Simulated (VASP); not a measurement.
**A vacancy on the Si site in a supercell of CoSi2**

Aim: the formation energy and local structure of a vacancy on the Si site in CoSi2. The start is a cell from a database of measured crystal structures.

Calculated with VASP 6.6.1; PBEsol, DFT+U (Co d 3 eV), spin-polarised from a ferromagnetic start (one magnetic atom a cell); plane waves and PAW (Co, Si), in the first sound run; inputs show where later runs differ.

The database entry behind the starting cell differs from later determinations by our own check (0.1 to 0.3 % short, probably kX units), so it need not match the best structure at ambient conditions.

## (1) The host crystal

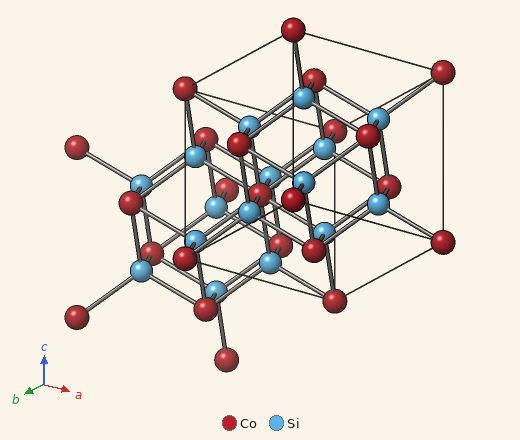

The cell as given, from a free direction (cobalt red, silicon blue). 1×2×1 cells are drawn. This picture shows the conventional cell, with its axes. Some periodic images of atoms are drawn too.

## (2) Relaxing the host crystal

First cell and atoms are relaxed at a raised cutoff, so that later runs start from this functional's own cell.

INCAR

```
SYSTEM = CoSi2
PREC = Accurate
ENCUT = 350
EDIFF = 1E-06
NELM = 120
ISMEAR = 0
SIGMA = 0.05
LREAL = .FALSE.
ALGO = Normal
GGA = PS
NBANDS = 18
ISPIN = 2
MAGMOM = 2 0 0
LDAU = .TRUE.
LDAUTYPE = 2
LDAUL = 2 -1
LDAUU = 3 0
LDAUJ = 0 0
LDAUPRINT = 1
LASPH = .TRUE.
LMAXMIX = 4
LORBIT = 11
LWAVE = .FALSE.
LCHARG = .FALSE.
KPAR = 4
IBRION = 2
NSW = 40
ISIF = 3
EDIFFG = -0.02
POTIM = 0.4
```

POSCAR

```
CoSi2
1.0
    0.0000000000      2.6780000000      2.6780000000
    2.6780000000      0.0000000000      2.6780000000
    2.6780000000      2.6780000000      0.0000000000
Co Si
1 2
Direct
    0.0000000000      0.0000000000      0.0000000000
    0.7500000000      0.7500000000      0.7500000000
    0.2500000000      0.2500000000      0.2500000000
```

KPOINTS

```
Automatic mesh
0
Gamma
6 6 6
0 0 0
```

PAW data sets: Co and Si (PBE family, release 64).

The run is started by

```
> mpirun -np 4 vasp_std
```

The program printed:

```text
[banner, memory and clock lines left out]
running    4 mpi-ranks, on    1 nodes
 distrk:  each k-point on    1 cores,    4 groups
 distr:  one band on    1 cores,    1 groups

 POSCAR found type information on POSCAR CoSi
 POSCAR found :  2 types and       3 ions
|                                                                             |
|               ----> ADVICE to this user running VASP <----                  |
|                                                                             |
|     You enforced a specific xc type in the INCAR file but a different       |
|     [... a line on the potential file left out ...]
|     I HOPE YOU KNOW WHAT YOU ARE DOING!                                     |
|                                                                             |

 LDA part: xc-table for (Slater+PW92), standard interpolation
 POSCAR, INCAR and KPOINTS ok, starting setup
 FFT: planning ... GRIDC
 FFT: planning ... GRID_SOFT
 FFT: planning ... GRID
 WAVECAR not read
 entering main loop
       N       E                     dE             d eps       ncg     rms          rms(c)
DAV:   1     0.492409631558E+02    0.49241E+02   -0.52660E+03  1184   0.655E+02
DAV:   2    -0.161598328908E+02   -0.65401E+02   -0.58677E+02  1212   0.158E+02
DAV:   3    -0.189548885354E+02   -0.27951E+01   -0.27320E+01  1418   0.367E+01
DAV:   4    -0.189970421886E+02   -0.42154E-01   -0.42103E-01  1332   0.429E+00
DAV:   5    -0.189982404863E+02   -0.11983E-02   -0.11982E-02  1408   0.740E-01    0.152E+01
DAV:   6    -0.221409111281E+02   -0.31427E+01   -0.14040E+01  1222   0.787E+01    0.155E+01
DAV:   7    -0.183542819582E+02    0.37866E+01   -0.70816E+00  1372   0.618E+01    0.367E+00
DAV:   8    -0.183425582520E+02    0.11724E-01   -0.52879E-01  1400   0.516E+00    0.172E+00
DAV:   9    -0.183248825068E+02    0.17676E-01   -0.63067E-02  1418   0.376E+00    0.728E-01
DAV:  10    -0.183265378696E+02   -0.16554E-02   -0.38432E-03  1608   0.523E-01    0.312E-01
DAV:  11    -0.183269188088E+02   -0.38094E-03   -0.12388E-03  1594   0.547E-01    0.123E-01
DAV:  12    -0.183271058780E+02   -0.18707E-03   -0.26793E-04  1500   0.174E-01    0.511E-02
DAV:  13    -0.183271294690E+02   -0.23591E-04   -0.21874E-05  1658   0.604E-02    0.160E-02
DAV:  14    -0.183271331029E+02   -0.36339E-05   -0.50472E-06  1396   0.235E-02    0.639E-03
DAV:  15    -0.183271341823E+02   -0.10794E-05   -0.12607E-06   942   0.143E-02    0.511E-03
DAV:  16    -0.183271342992E+02   -0.11686E-06   -0.33589E-07   692   0.472E-03
   1 F= -.18327134E+02 E0= -.18325442E+02  d E =-.183271E+02  mag=    -0.0004
 curvature:   0.00 expect dE= 0.000E+00 dE for cont linesearch  0.000E+00
 trial: gam= 0.00000 g(F)=  0.114E-45 g(S)=  0.150E+00 ort = 0.000E+00 (trialstep = 0.100E+01)
 search vector abs. value=  0.150E+00
 bond charge predicted
       N       E                     dE             d eps       ncg     rms          rms(c)
DAV:   1    -0.195041391010E+02   -0.11770E+01   -0.93113E+00  1236   0.500E+01    0.109E+01
DAV:   2    -0.219234085613E+02   -0.24193E+01   -0.15255E+01  1246   0.823E+01    0.139E+01
DAV:   3    -0.183534966859E+02    0.35699E+01   -0.68765E+00  1336   0.624E+01    0.173E+00
DAV:   4    -0.183668067033E+02   -0.13310E-01   -0.37114E-01  1196   0.298E+00    0.120E+00
DAV:   5    -0.183516718678E+02    0.15135E-01   -0.20715E-02  1598   0.250E+00    0.443E-01
DAV:   6    -0.183509186968E+02    0.75317E-03   -0.37256E-03  1430   0.708E-01    0.948E-02
DAV:   7    -0.183509234504E+02   -0.47535E-05   -0.13989E-04  1700   0.987E-02    0.498E-02
DAV:   8    -0.183509256212E+02   -0.21709E-05   -0.33121E-05  1440   0.921E-02    0.235E-02
DAV:   9    -0.183509249461E+02    0.67515E-06   -0.27987E-06  1064   0.233E-02
   2 F= -.18350925E+02 E0= -.18349288E+02  d E =-.237906E-01  mag=     0.0000
 trial-energy change:   -0.023791  1 .order   -0.020412   -0.149585    0.108760
 step:   0.5979(harm=  0.5790)  dis= 0.00000  next Energy=   -18.372573 (dE=-0.454E-01)
 bond charge predicted
       N       E                     dE             d eps       ncg     rms          rms(c)
DAV:   1    -0.185620412454E+02   -0.21112E+00   -0.15564E+00  1228   0.208E+01    0.408E+00
DAV:   2    -0.190035457121E+02   -0.44150E+00   -0.27710E+00  1348   0.355E+01    0.677E+00
DAV:   3    -0.183793086531E+02    0.62424E+00   -0.13319E+00  1244   0.230E+01    0.873E-01
DAV:   4    -0.183751179269E+02    0.41907E-02   -0.20638E-02  1172   0.102E+00    0.443E-01
DAV:   5    -0.183733172707E+02    0.18007E-02   -0.16586E-03  1606   0.737E-01    0.894E-02
DAV:   6    -0.183733211874E+02   -0.39167E-05   -0.23217E-04  1256   0.105E-01    0.370E-02
DAV:   7    -0.183733266827E+02   -0.54953E-05   -0.14940E-05  1294   0.305E-02    0.783E-03
DAV:   8    -0.183733259049E+02    0.77782E-06   -0.93579E-07   660   0.764E-03
   3 F= -.18373326E+02 E0= -.18371694E+02  d E =-.461916E-01  mag=     0.0000
 curvature:  -0.29 expect dE=-0.802E-05 dE for cont linesearch -0.802E-05
 trial: gam=-0.01344 g(F)=  0.825E-45 g(S)=  0.278E-04 ort = 0.204E-02 (trialstep = 0.920E+00)
 search vector abs. value=  0.526E-08
 reached required accuracy - stopping structural energy minimisation
```

Run time: 8 s. Hardware: 4 MPI ranks of Intel Xeon 6975P-C (Granite Rapids), shared host; peak memory 0.57 GiB; 30 s of CPU time.

The logs omit lines about the potential files and the build; timing stands in the text.

OUTCAR, selected parts (step 2):

```text
ion  position               nearest neighbor table
   1  0.000  0.000  0.000-   2 2.32   3 2.32   2 2.32   2 2.32   3 2.32   2 2.32   3 2.32   3 2.32

  LATTYP: Found a face centered cubic cell.
 ALAT       =     5.3560000000

 Subroutine GETGRP returns: Found 48 space group operations
 (whereof 48 operations were pure point group operations)

The static configuration has the point symmetry O_h .

 Found     16 irreducible k-points:

   k-points           NKPTS =     16   k-points in BZ     NKDIM =     16   number of bands    NBANDS=     18

   dimension x,y,z NGX =    24 NGY =   24 NGZ =   24
   dimension x,y,z NGXF=    48 NGYF=   48 NGZF=   48

   ENCUT  =  350.0 eV  25.72 Ry    5.07 a.u.   5.78  5.78  5.78*2*pi/ulx,y,z

   NELECT =      17.0000    total number of electrons

 k-points in reciprocal lattice and weights: Automatic mesh
   0.00000000  0.00000000  0.00000000       0.005
   0.16666667  0.00000000  0.00000000       0.037
   0.33333333  0.00000000  0.00000000       0.037
   0.50000000  0.00000000  0.00000000       0.019
   0.16666667  0.16666667  0.00000000       0.028
   0.33333333  0.16666667  0.00000000       0.111
   0.50000000  0.16666667  0.00000000       0.111
  -0.33333333  0.16666667  0.00000000       0.111
  -0.16666667  0.16666667  0.00000000       0.056
[...]
-0.33333333  0.33333333  0.16666667       0.111
  -0.33333333  0.50000000  0.16666667       0.056

atom =   1  type =  1  l = 2

 onsite density matrix

spin component  1

  0.7525 -0.0000  0.0000 -0.0000  0.0000
 -0.0000  0.7525  0.0000 -0.0000 -0.0000
  0.0000  0.0000  0.8287  0.0000 -0.0000
 -0.0000 -0.0000  0.0000  0.7525 -0.0000
  0.0000 -0.0000 -0.0000 -0.0000  0.8287

spin component  2

 occupancies and eigenvectors

  o =  0.7525  v =  0.0000  0.0000  0.0000  0.0000  0.0000  0.0000  0.9362  0.0000  0.3514 -0.0000      0.0000  0.0000  0.0000  0.0000  0.0000  0.0000  0.0000  0.0000  0.0000  0.0000
  o =  0.7525  v =  0.0000  0.0000  0.0000  0.0000  0.0000  0.0000  0.3514  0.0000 -0.9362 -0.0000      0.0000  0.0000  0.0000  0.0000  0.0000  0.0000  0.0000  0.0000  0.0000  0.0000
  o =  0.7525  v =  0.0000  0.0000  0.0000  0.0000  0.0000  1.0000  0.0000  0.0000  0.0000  0.0000      0.0000  0.0000  0.0000  0.0000  0.0000  0.0000  0.0000  0.0000  0.0000  0.0000
  o =  0.7525  v =  0.0000 -0.8692  0.0000  0.4944  0.0000  0.0000  0.0000  0.0000  0.0000  0.0000      0.0000  0.0000  0.0000  0.0000  0.0000  0.0000  0.0000  0.0000  0.0000  0.0000
  o =  0.7525  v =  1.0000  0.0000  0.0000  0.0000  0.0000  0.0000  0.0000  0.0000  0.0000  0.0000      0.0000  0.0000  0.0000  0.0000  0.0000  0.0000  0.0000  0.0000  0.0000  0.0000
  o =  0.7525  v =  0.0000  0.4944 -0.0000  0.8692 -0.0000  0.0000  0.0000  0.0000  0.0000  0.0000      0.0000  0.0000  0.0000  0.0000  0.0000  0.0000  0.0000  0.0000  0.0000  0.0000
  o =  0.8287  v =  0.0000 -0.0000  0.1500 -0.0000 -0.9887  0.0000  0.0000  0.0000  0.0000  0.0000      0.0000  0.0000  0.0000  0.0000  0.0000  0.0000  0.0000  0.0000  0.0000  0.0000
  o =  0.8287  v =  0.0000 -0.0000 -0.9887 -0.0000 -0.1500  0.0000  0.0000  0.0000  0.0000  0.0000      0.0000  0.0000  0.0000  0.0000  0.0000  0.0000  0.0000  0.0000  0.0000  0.0000
  o =  0.8287  v =  0.0000  0.0000  0.0000  0.0000  0.0000  0.0000 -0.0000  0.9992 -0.0000 -0.0403      0.0000  0.0000  0.0000  0.0000  0.0000  0.0000  0.0000  0.0000  0.0000  0.0000
  o =  0.8287  v =  0.0000  0.0000  0.0000  0.0000  0.0000  0.0000  0.0000  0.0403 -0.0000  0.9992      0.0000  0.0000  0.0000  0.0000  0.0000  0.0000  0.0000  0.0000  0.0000  0.0000

 average (electrostatic) potential at core
       1 -76.9595       2 -78.6243       3 -78.6243

 E-fermi :  10.6550

 spin component 1
 k-point     1 :       0.0000    0.0000    0.0000
  band No.  band energies     occupation
    ...
      2       6.1229      1.00000
      3       6.1229      1.00000
      4       6.1229      1.00000
      5       8.1411      1.00000
      6       8.1411      1.00000
      7      11.8139      0.00000
      8      14.1112      0.00000
      9      14.1112      0.00000
     10      14.1112      0.00000
     11      14.1140      0.00000
    ...

 k-point     2 :       0.1667    0.0000    0.0000
  band No.  band energies     occupation
    ...
      2       5.2541      1.00000
      3       6.2702      1.00000
      4       6.2702      1.00000
      5       8.0482      1.00000
      6       8.0482      1.00000
      7      10.7258      0.02253
      8      12.5974      0.00000
      9      12.5974      0.00000
     10      12.7396      0.00000
     11      15.0590      0.00000
    ...

 k-point     3 :       0.3333    0.0000    0.0000
  band No.  band energies     occupation
    ...
      3       6.5119      1.00000
      4       6.5119      1.00000
      5       8.1287      1.00000
      6       8.1287      1.00000
      7       8.7669      1.00000
      8      11.0680      0.00000
      9      11.0680      0.00000
     10      13.3871      0.00000
     11      14.2417      0.00000
     12      14.2417      0.00000
    ...

 k-point     4 :       0.5000    0.0000    0.0000
  band No.  band energies     occupation
    ...
      5       8.1486      1.00000
      6       8.4996      1.00000
      7       8.4996      1.00000
      8      10.1440      1.00000
      9      10.1440      1.00000
     10      13.3661      0.00000
     11      14.0189      0.00000
     12      14.0189      0.00000
     13      15.3239      0.00000
     14      21.2064      0.00000
    ...

 k-point     5 :       0.1667    0.1667    0.0000
  band No.  band energies     occupation
    ...
      2       5.3822      1.00000
      3       6.1889      1.00000
      4       6.1889      1.00000
      5       7.6036      1.00000
      6       8.2847      1.00000
      7      11.2973      0.00000
      8      11.2973      0.00000
      9      12.0423      0.00000
     10      12.0452      0.00000
     11      14.1888      0.00000
    ...

 k-point     6 :       0.3333    0.1667    0.0000
  band No.  band energies     occupation
    ...
      4       6.3655      1.00000
      5       7.1878      1.00000
      6       8.4220      1.00000
      7       9.0306      1.00000
      8      10.1987      1.00000
      9      10.8006      0.00002
     10      12.6341      0.00000
     11      14.8932      0.00000
     12      16.0230      0.00000
     13      16.2289      0.00000
    ...

  Total       -0.0268268     -0.0268268     -0.0268268     -0.0000000     -0.0000000     -0.0000000
  in kB       -1.1713767     -1.1713767     -1.1713767     -0.0000000     -0.0000000     -0.0000000
  external PRESSURE =      -1.1713767 kB  Pullay stress =       0.0000000 kB

  energy-cutoff  :      350.00
  volume of cell :       36.69
      direct lattice vectors                 reciprocal lattice vectors
     0.000000000  2.637448720  2.637448720    -0.189577146  0.189577146  0.189577146
     2.637448720  0.000000000  2.637448720     0.189577146 -0.189577146  0.189577146
     2.637448720  2.637448720  0.000000000     0.189577146  0.189577146 -0.189577146

 POSITION                                       TOTAL-FORCE (eV/Angst)
 -----------------------------------------------------------------------------------
      0.00000      0.00000      0.00000         0.000000      0.000000     -0.000000
      3.95617      3.95617      3.95617         0.000000      0.000000      0.000000
      1.31872      1.31872      1.31872        -0.000000     -0.000000     -0.000000
 -----------------------------------------------------------------------------------
    total drift:                               -0.000000      0.000000      0.000000

  FREE ENERGIE OF THE ION-ELECTRON SYSTEM (eV)
  ---------------------------------------------------
  free  energy   TOTEN  =       -18.3733259049 eV

  energy  without entropy=      -18.3700621167  energy(sigma->0) =      -18.37169401

 reached required accuracy - stopping structural energy minimisation

 total charge
# of ion       s       p       d       tot
------------------------------------------
    1        0.553   0.757   7.784   9.094
    2        0.715   0.898   0.000   1.613
    3        0.715   0.898   0.000   1.613
--------------------------------------------------
tot          1.983   2.553   7.784  12.320

 magnetization (x)
# of ion       s       p       d       tot
------------------------------------------
    1       -0.000   0.000   0.000   0.000
    2        0.000   0.000   0.000   0.000
    3        0.000   0.000   0.000   0.000
--------------------------------------------------
tot         -0.000   0.000   0.000   0.000

[... 1 further part left out ...]
```

The moments of the start collapse, so the state is non-magnetic; other starts or orders were not tried. The k-mesh is coarse for a metal. A U on the itinerant d states of such a compound is hard to justify; it moves the bands at the Fermi level. The PAW data sets were made with PBE, which is usual practice but a small mismatch for other functionals. The run keeps the 48 symmetry operations of its start, so it cannot find a distortion of lower symmetry.

The steps of the relaxation:

```csv
step,energy less that of the first step (eV),largest force (eV/Å),pressure (GPa),volume (Å³)
1,0.0000,0.0000,-8.21,38.41
2,-0.0238,0.0000,6.45,35.57
3,-0.0462,0.0000,-0.12,36.69
```

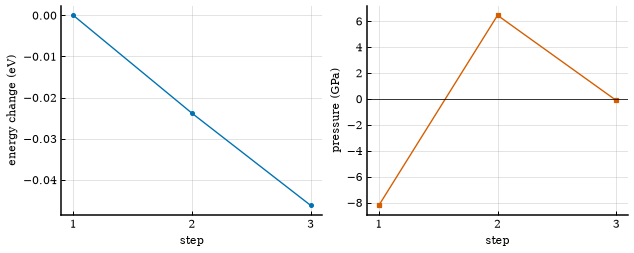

Energy and pressure along the relaxation.

```csv
"conventional cell, symmetrised",before,after,change
a (Å),5.356,5.275,-1.5 %
b (Å),5.356,5.275,-1.5 %
c (Å),5.356,5.275,-1.5 %
volume (Å³/atom),12.80,12.23,-4.5 %
```

The relaxed structure:

```
Co Si
1.0
     0.00000    2.63745    2.63745
     2.63745    0.00000    2.63745
     2.63745    2.63745    0.00000
Co Si
1 2
Direct
  0.00000 0.00000 0.00000
  0.75000 0.75000 0.75000
  0.25000 0.25000 0.25000
```

Numbers from this step:

```
electronic steps        : 33
electrons               : 17
free energy (TOTEN)     : -18.37 eV
energy at zero smearing : -18.37 eV
Fermi energy            : 10.65 eV
metallic                : yes
```

The spin moment in the PAW sphere vanishes on all atoms.

The run ended after 3 ionic steps, 0.046 eV below its first step, once forces and stress met EDIFFG = -0.02.

[end of part 1 of 5]

[Lines on the potential files, build, host, timing and source positions are cut from VASP's logs without a mark.]

[Logs are printed without paths, hosts, clocks, repeated set-up lines and the standing remarks that a program may print on its own settings, such as how far it seeks lower states.]

[Hosts, paths, dates, database ids (printed as entryN), source tags and the programs' standing remarks are cut or masked in the printed files.]

[Runs that stopped without an error message from VASP are left out.]

[In band tables of VASP the shares of atoms and orbitals are scaled to a sum of 1 inside the atoms' spheres.]
